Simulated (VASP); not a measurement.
# Infrared lines of BiTeI

BiTeI in the trigonal space group P3m1, a = 4.427 Å and c = 7.580 Å. Zone-centre modes computed with PBE in VASP, at the computed lattice constants. Each line is drawn with a width of 4 cm⁻¹, chosen for the plot; the lines are those of transverse modes, and the longitudinal ones of polar modes lie higher.

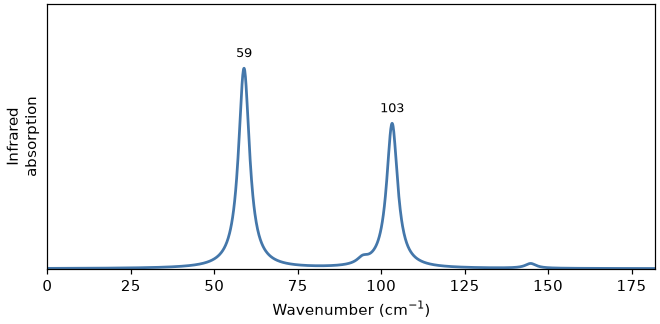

The primitive cell has three atoms, so there are 6 optical modes at the zone centre; they fall on four frequencies. In the infrared spectrum the mode at 58.9 cm⁻¹ is the strongest.

| frequency (cm⁻¹) | modes | infrared (strongest = 100) |
| --- | --- | --- |
| 58.9 | 2 | 100 |
| 94.5 | 1 | 3.0 |
| 103.3 | 2 | 72 |
| 144.8 | 1 | 2.4 |

Its layers are held together partly by dispersion forces, which PBE leaves out, so spacings and soft modes between them are uncertain.

Cost of the run (VASP, DFPT phonons and dielectric response, PBE, BiTeI, 3 atoms, k-mesh 8×8×4, cutoff 450 eV): 13 min of wall time on 2 MPI ranks of Intel Xeon Platinum 8488C (Sapphire Rapids), shared host.
